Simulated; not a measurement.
Run report: C2H8MgN2, molecular dynamics (part 1 of 4)

- system: C2H8MgN2, SMILES C[N](C)[Mg][NH2]
- method: RKS r2SCAN/def2-SVP

The geometry comes from this level: PBE0-D4/def2-TZVP.

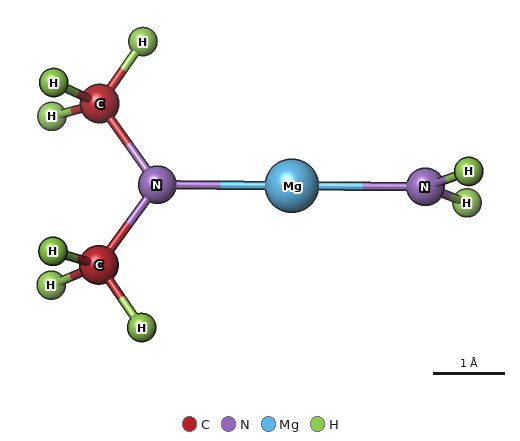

Fig. 1: The input geometry (ball-and-stick view, seen at a tilt). Sticks mark near contacts. Bond lengths as drawn: C–H 1.10 Å, C–N 1.44 Å, H–N 1.01 Å and Mg–N 1.88 to 1.90 Å.

Key numbers:

| quantity | value |
| --- | --- |
| outcome | finished |
| mean temperature over the second half | 476 K |
| trajectory | 50 steps, 50 fs |
| ensemble | nvt_nose_hoover |
| temperature in the input | 1000 K |
| time step | 1 fs |
| potential energy (last step) | −10618.7689 eV |
| SCF solution under orbital rotations (last step) | stable |
| largest force (length of the vector) (last step) | 3.515 eV/Å |
| dipole moment (last step) | 1.34 D |
| hardware | 4 threads of Intel Xeon, 15 GiB of memory available, shared host |
| wall time | 47 s (CPU time 2.9 min) |
| peak memory | 0.2 GiB |

Notes:

So short a trajectory is not equilibrated. The temperature stays far from the 1000 K of the thermostat over the second half: the run isn't equilibrated.

Input:
```yaml
crystal:
  periodic: [false, false, false]
  atoms:
    - {symbol: C, position_ang: [-1.344760, -1.134476, 0.189932]}
    - {symbol: N, position_ang: [-0.064586, -0.489936, 0.071625]}
    - {symbol: C, position_ang: [0.997427, -1.453164, 0.183834]}
    - {symbol: Mg, position_ang: [0.187896, 1.370949, -0.196260]}
    - {symbol: N, position_ang: [0.438706, 3.219424, -0.462360]}
    - {symbol: H, position_ang: [-1.467415, -1.651901, 1.157686]}
    - {symbol: H, position_ang: [-1.505699, -1.897303, -0.592066]}
    - {symbol: H, position_ang: [-2.168184, -0.415941, 0.107181]}
    - {symbol: H, position_ang: [0.982282, -1.985293, 1.151267]}
    - {symbol: H, position_ang: [1.982466, -0.980691, 0.096454]}
    - {symbol: H, position_ang: [0.944728, -2.230660, -0.598505]}
    - {symbol: H, position_ang: [0.533515, 3.920853, 0.256535]}
    - {symbol: H, position_ang: [0.504025, 3.693440, -1.350523]}
basis:
  gaussian: {orbitals: def2-SVP}
hamiltonian: {xc: {name: r2SCAN}}
md: {timestep: 1 fs, n_steps: 50, ensemble: nvt_nose_hoover, temperature: 1000, initial_velocities: maxwell_boltzmann, seed: 315}
```

Run as:
```bash
dft run in.yaml --threads 4 --pin off --events-out ev --progress --plain --max-ram 10444MiB
```

Log:
```
Functional definition: r2SCAN
  name "r2SCAN"
  cite "Furness, Kaplan, Ning, Perdew & Sun, J. Phys. Chem. Lett. 11, 8208 (2020) doi:10.1021/acs.jpclett.0c02405"
  cite "Furness, Kaplan, Ning, Perdew & Sun, J. Phys. Chem. Lett. 11, 9248 (2020) doi:10.1021/acs.jpclett.0c03077"
  parent r2scan
  parameter k0 = 0.174
  parameter k1 = 0.065
  parameter a1 = 4.9479
  exchange = r2scan_x(k0 = k0, k1 = k1, a1 = a1)
  correlation = r2scan_c
1303 factors; their error is unknown
mean field evaluation 1: about -10601.3558 eV, gradient 8.9e1 eV
mean field evaluation 2: about -10530.9913 eV, gradient 1.7e2 eV
mean field evaluation 4: about -10619.2357 eV, gradient 1.6e1 eV
mean field evaluation 8: about -10619.8232 eV, gradient 3.0e-1 eV
mean field evaluation 16: about -10619.7589 eV, gradient 2.4e-4 eV
mean field -10619.75888420 eV, -390.2689406633 hartree, gradient 1.6e-5 eV, S^2 0.000000; 0 other end points of the search recorded, 0 dependent functions left out
the calculation of the forces begins
reference -10619.75889896 eV, -390.2689412056 hartree; 23, 23 occupied and 91, 91 virtual orbitals, 1303 factors
md step     0: t =     0.00 fs  T =  1000.0 K  F+E_penalty+E_count = -10619.75888420 eV  E_kin = 1.421860 eV  conserved = -10618.33702421 eV  (29 SCF iters)
these checks for a lower state are left out or cut short: starts, cluster_reference, orbital_swaps, neighbouring_geometries, increment
1303 factors; their error is unknown
mean field -10619.57650482 eV, -390.2622383447 hartree, gradient 1.7e-5 eV, S^2 0.000000; 0 other end points of the search recorded, 0 dependent functions left out
the calculation of the forces begins
reference -10619.57651958 eV, -390.2622388871 hartree; 23, 23 occupied and 91, 91 virtual orbitals, 1303 factors
md step     1: t =     1.00 fs  T =   887.5 K  F+E_penalty+E_count = -10619.57650482 eV  E_kin = 1.261865 eV  conserved = -10618.31464366 eV  (30 SCF iters)
[... from here on the SCF iterations and repeated set-up lines of each step are left out, up to the last step ...]
md step     2: t =     2.00 fs  T =   659.7 K  F+E_penalty+E_count = -10619.23195082 eV  E_kin = 0.937930 eV  conserved = -10618.29405325 eV  (31 SCF iters)
md step     3: t =     3.00 fs  T =   520.4 K  F+E_penalty+E_count = -10619.03141262 eV  E_kin = 0.739927 eV  conserved = -10618.29159541 eV  (31 SCF iters)
md step     4: t =     4.00 fs  T =   511.1 K  F+E_penalty+E_count = -10619.02635033 eV  E_kin = 0.726706 eV  conserved = -10618.29989049 eV  (31 SCF iters)
md step     5: t =     5.00 fs  T =   545.5 K  F+E_penalty+E_count = -10619.08867443 eV  E_kin = 0.775613 eV  conserved = -10618.31352129 eV  (31 SCF iters)
md step     6: t =     6.00 fs  T =   489.5 K  F+E_penalty+E_count = -10619.01660039 eV  E_kin = 0.696048 eV  conserved = -10618.32128867 eV  (31 SCF iters)
md step     7: t =     7.00 fs  T =   345.9 K  F+E_penalty+E_count = -10618.77790948 eV  E_kin = 0.491754 eV  conserved = -10618.28717433 eV  (31 SCF iters)
md step     8: t =     8.00 fs  T =   388.6 K  F+E_penalty+E_count = -10618.84202217 eV  E_kin = 0.552492 eV  conserved = -10618.29086754 eV  (30 SCF iters)
md step     9: t =     9.00 fs  T =   598.8 K  F+E_penalty+E_count = -10619.17074231 eV  E_kin = 0.851394 eV  conserved = -10618.32119993 eV  (31 SCF iters)
md step    10: t =    10.00 fs  T =   712.6 K  F+E_penalty+E_count = -10619.32512877 eV  E_kin = 1.013255 eV  conserved = -10618.31448154 eV  (30 SCF iters)
md step    11: t =    11.00 fs  T =   715.7 K  F+E_penalty+E_count = -10619.32308899 eV  E_kin = 1.017688 eV  conserved = -10618.30889340 eV  (31 SCF iters)
md step    12: t =    12.00 fs  T =   668.7 K  F+E_penalty+E_count = -10619.25161789 eV  E_kin = 0.950757 eV  conserved = -10618.30526869 eV  (30 SCF iters)
md step    13: t =    13.00 fs  T =   622.6 K  F+E_penalty+E_count = -10619.17914673 eV  E_kin = 0.885292 eV  conserved = -10618.29917742 eV  (30 SCF iters)
md step    14: t =    14.00 fs  T =   621.4 K  F+E_penalty+E_count = -10619.18308319 eV  E_kin = 0.883554 eV  conserved = -10618.30580138 eV  (30 SCF iters)
md step    15: t =    15.00 fs  T =   595.4 K  F+E_penalty+E_count = -10619.16225783 eV  E_kin = 0.846575 eV  conserved = -10618.32294963 eV  (31 SCF iters)
md step    16: t =    16.00 fs  T =   444.4 K  F+E_penalty+E_count = -10618.92835497 eV  E_kin = 0.631923 eV  conserved = -10618.30461069 eV  (31 SCF iters)
md step    17: t =    17.00 fs  T =   349.7 K  F+E_penalty+E_count = -10618.77321681 eV  E_kin = 0.497215 eV  conserved = -10618.28494015 eV  (31 SCF iters)
md step    18: t =    18.00 fs  T =   429.3 K  F+E_penalty+E_count = -10618.91927948 eV  E_kin = 0.610412 eV  conserved = -10618.31862477 eV  (31 SCF iters)
md step    19: t =    19.00 fs  T =   456.7 K  F+E_penalty+E_count = -10618.95099143 eV  E_kin = 0.649398 eV  conserved = -10618.31235555 eV  (31 SCF iters)
md step    20: t =    20.00 fs  T =   418.5 K  F+E_penalty+E_count = -10618.87972506 eV  E_kin = 0.595009 eV  conserved = -10618.29654041 eV  (31 SCF iters)
md step    21: t =    21.00 fs  T =   447.2 K  F+E_penalty+E_count = -10618.91865661 eV  E_kin = 0.635889 eV  conserved = -10618.29571652 eV  (31 SCF iters)
md step    22: t =    22.00 fs  T =   560.2 K  F+E_penalty+E_count = -10619.08706206 eV  E_kin = 0.796547 eV  conserved = -10618.30485362 eV  (30 SCF iters)
md step    23: t =    23.00 fs  T =   670.1 K  F+E_penalty+E_count = -10619.25122281 eV  E_kin = 0.952788 eV  conserved = -10618.31455046 eV  (31 SCF iters)
md step    24: t =    24.00 fs  T =   675.7 K  F+E_penalty+E_count = -10619.26376456 eV  E_kin = 0.960753 eV  conserved = -10618.32113944 eV  (31 SCF iters)
md step    25: t =    25.00 fs  T =   531.3 K  F+E_penalty+E_count = -10619.04801375 eV  E_kin = 0.755391 eV  conserved = -10618.31261592 eV  (30 SCF iters)
md step    26: t =    26.00 fs  T =   375.4 K  F+E_penalty+E_count = -10618.79687455 eV  E_kin = 0.533807 eV  conserved = -10618.28452376 eV  (30 SCF iters)
md step    27: t =    27.00 fs  T =   396.4 K  F+E_penalty+E_count = -10618.85160385 eV  E_kin = 0.563611 eV  conserved = -10618.31076710 eV  (30 SCF iters)
md step    28: t =    28.00 fs  T =   428.3 K  F+E_penalty+E_count = -10618.90257622 eV  E_kin = 0.609017 eV  conserved = -10618.31781594 eV  (31 SCF iters)
md step    29: t =    29.00 fs  T =   358.1 K  F+E_penalty+E_count = -10618.78632242 eV  E_kin = 0.509220 eV  conserved = -10618.30283956 eV  (31 SCF iters)
md step    30: t =    30.00 fs  T =   289.2 K  F+E_penalty+E_count = -10618.68128327 eV  E_kin = 0.411176 eV  conserved = -10618.29712408 eV  (30 SCF iters)
md step    31: t =    31.00 fs  T =   297.9 K  F+E_penalty+E_count = -10618.68923706 eV  E_kin = 0.423530 eV  conserved = -10618.29394835 eV  (30 SCF iters)
md step    32: t =    32.00 fs  T =   415.4 K  F+E_penalty+E_count = -10618.85730881 eV  E_kin = 0.590620 eV  conserved = -10618.29649375 eV  (30 SCF iters)
md step    33: t =    33.00 fs  T =   595.4 K  F+E_penalty+E_count = -10619.12955358 eV  E_kin = 0.846636 eV  conserved = -10618.31502628 eV  (31 SCF iters)
md step    34: t =    34.00 fs  T =   664.6 K  F+E_penalty+E_count = -10619.24049319 eV  E_kin = 0.944918 eV  conserved = -10618.33063501 eV  (30 SCF iters)
md step    35: t =    35.00 fs  T =   539.8 K  F+E_penalty+E_count = -10619.03163515 eV  E_kin = 0.767494 eV  conserved = -10618.30208742 eV  (30 SCF iters)
md step    36: t =    36.00 fs  T =   452.5 K  F+E_penalty+E_count = -10618.89770664 eV  E_kin = 0.643370 eV  conserved = -10618.29473233 eV  (30 SCF iters)
md step    37: t =    37.00 fs  T =   470.3 K  F+E_penalty+E_count = -10618.94382936 eV  E_kin = 0.668715 eV  conserved = -10618.31786645 eV  (30 SCF iters)
md step    38: t =    38.00 fs  T =   420.9 K  F+E_penalty+E_count = -10618.86228163 eV  E_kin = 0.598393 eV  conserved = -10618.30898855 eV  (31 SCF iters)
md step    39: t =    39.00 fs  T =   322.0 K  F+E_penalty+E_count = -10618.71065981 eV  E_kin = 0.457908 eV  conserved = -10618.29987473 eV  (31 SCF iters)
md step    40: t =    40.00 fs  T =   261.7 K  F+E_penalty+E_count = -10618.61831329 eV  E_kin = 0.372079 eV  conserved = -10618.29500722 eV  (30 SCF iters)
md step    41: t =    41.00 fs  T =   290.8 K  F+E_penalty+E_count = -10618.65750935 eV  E_kin = 0.413432 eV  conserved = -10618.29447489 eV  (31 SCF iters)
md step    42: t =    42.00 fs  T =   409.2 K  F+E_penalty+E_count = -10618.83165702 eV  E_kin = 0.581757 eV  conserved = -10618.30243331 eV  (31 SCF iters)
md step    43: t =    43.00 fs  T =   537.9 K  F+E_penalty+E_count = -10619.02438201 eV  E_kin = 0.764769 eV  conserved = -10618.31512029 eV  (31 SCF iters)
md step    44: t =    44.00 fs  T =   585.5 K  F+E_penalty+E_count = -10619.08309398 eV  E_kin = 0.832513 eV  conserved = -10618.30969888 eV  (31 SCF iters)
md step    45: t =    45.00 fs  T =   626.8 K  F+E_penalty+E_count = -10619.12441710 eV  E_kin = 0.891193 eV  conserved = -10618.29631948 eV  (31 SCF iters)
md step    46: t =    46.00 fs  T =   736.8 K  F+E_penalty+E_count = -10619.29946638 eV  E_kin = 1.047627 eV  conserved = -10618.31949011 eV  (31 SCF iters)
md step    47: t =    47.00 fs  T =   766.6 K  F+E_penalty+E_count = -10619.33366451 eV  E_kin = 1.089968 eV  conserved = -10618.31643849 eV  (30 SCF iters)
md step    48: t =    48.00 fs  T =   677.1 K  F+E_penalty+E_count = -10619.19493783 eV  E_kin = 0.962761 eV  conserved = -10618.30986965 eV  (31 SCF iters)
md step    49: t =    49.00 fs  T =   526.8 K  F+E_penalty+E_count = -10618.96918645 eV  E_kin = 0.748979 eV  conserved = -10618.30209184 eV  (31 SCF iters)
these checks for a lower state are left out or cut short: starts, cluster_reference, orbital_swaps, neighbouring_geometries, increment
1303 factors; their error is unknown
mean field -10618.76891789 eV, -390.2325600723 hartree, gradient 6.1e-6 eV, S^2 0.000000; 0 other end points of the search recorded, 0 dependent functions left out
the calculation of the forces begins
reference -10618.76893288 eV, -390.2325606232 hartree; 23, 23 occupied and 91, 91 virtual orbitals, 1303 factors
1303 factors; their error is unknown
mean field evaluation 416: about -10601.3845 eV, gradient 8.6e1 eV
mean field -10618.76891789 eV, -390.2325600723 hartree, gradient 2.1e-5 eV, S^2 0.000000; 1 other end points of the search recorded, 0 dependent functions left out
the calculation of the forces begins
reference -10618.76893288 eV, -390.2325606231 hartree; 23, 23 occupied and 91, 91 virtual orbitals, 1303 factors
md step    50: t =    50.00 fs  T =   395.4 K  F+E_penalty+E_count = -10618.76891789 eV  E_kin = 0.562174 eV  conserved = -10618.29190724 eV  (31 SCF iters)
```

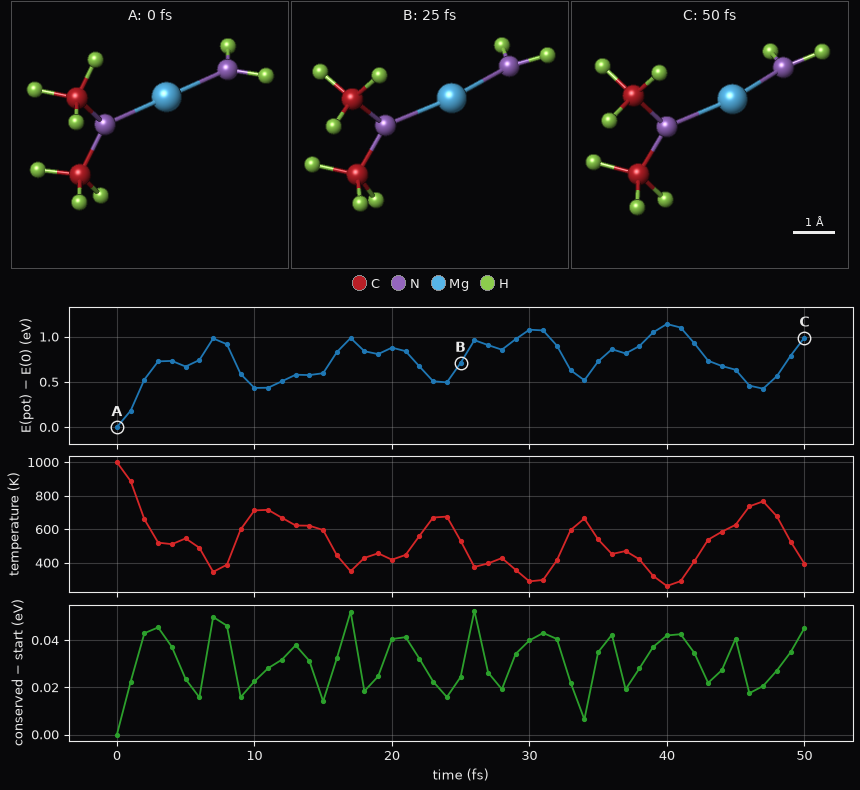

Fig. 2: Frames of the molecular dynamics (ball-and-stick, seen at a tilt) above the curves, on which the letters mark them. The trajectory kept here has 51 frames over 50 fs. The temperature starts at 1000 K, ranges from 262 to 1000 K and averages 476 K over the second half. The potential energy ends 0.990 eV above its first value. The conserved quantity stays within 0.052 eV. After an unweighted best fit of the last frame on the first, the root-mean-square displacement is 0.38 Å, and H6 has moved furthest (0.67 Å).

```
Total energy: -10618.76893288 eV, -390.2325606231 hartree
Atom 0 at    -1.370099    -1.179471     0.080726 Å, force    -0.035130    -0.647844     1.449813 eV/Å
Atom 1 at    -0.064077    -0.500742     0.177271 Å, force    -0.457150    -0.557862    -0.625722 eV/Å
Atom 2 at     1.026040    -1.465166     0.097241 Å, force     0.497907    -0.470200     0.868178 eV/Å
Atom 3 at     0.177130     1.439727    -0.007950 Å, force    -0.131843    -0.930933    -0.073696 eV/Å
Atom 4 at     0.471912     3.187357    -0.630412 Å, force     0.407694     2.152047    -2.705189 eV/Å
Atom 5 at    -1.451175    -2.168542     0.658739 Å, force     0.591003     0.878939    -0.293129 eV/Å
Atom 6 at    -1.854168    -1.461795    -0.879053 Å, force     0.730438     0.319333    -0.584779 eV/Å
Atom 7 at    -2.124335    -0.575214     0.588811 Å, force    -0.393774     0.407566     0.119079 eV/Å
Atom 8 at     1.152644    -2.057871     1.087661 Å, force    -0.749274    -0.006044    -1.167111 eV/Å
Atom 9 at     2.060892    -0.934469     0.210163 Å, force    -1.302234    -0.674170    -1.339346 eV/Å
Atom 10 at     0.815418    -2.232044    -0.803963 Å, force     1.215610     1.413380     1.608723 eV/Å
Atom 11 at     0.217094     4.145263    -0.255775 Å, force     0.471699    -1.482673    -0.644666 eV/Å
Atom 12 at     0.741426     3.353709    -1.718845 Å, force    -0.844946    -0.401538     3.387846 eV/Å
Dipole moment:    -0.055529     0.264263     0.071660 e Å
```

Trajectory as extended XYZ (Å, eV, eV/Å), 51 frames, from step=0 to step=50:
```
13
Properties=species:S:1:pos:R:3:forces:R:3 step=0 time_fs=0.0 energy=-10619.75888 temperature=1000.0
C    -1.3448   -1.1345    0.1899    0.1272   0.1036  -0.0172
N    -0.0646   -0.4899    0.0716   -0.0014  -0.0096   0.0010
C     0.9974   -1.4532    0.1838   -0.0950   0.1338  -0.0166
Mg    0.1879    1.3709   -0.1963    0.0120   0.0879  -0.0125
N     0.4387    3.2194   -0.4624   -0.0486  -0.3582   0.0518
H    -1.4674   -1.6519    1.1577   -0.0571  -0.1668   0.2673
H    -1.5057   -1.8973   -0.5921   -0.0673  -0.2337  -0.2084
H    -2.1682   -0.4159    0.1072   -0.2503   0.1904  -0.0213
H     0.9823   -1.9853    1.1513    0.0118  -0.1762   0.2672
H     1.9825   -0.9807    0.0965    0.2919   0.1166  -0.0227
H     0.9447   -2.2307   -0.5985    0.0015  -0.2430  -0.2085
H     0.5335    3.9209    0.2565    0.0430   0.3173   0.2413
H     0.5040    3.6934   -1.3505    0.0323   0.2379  -0.3215
```
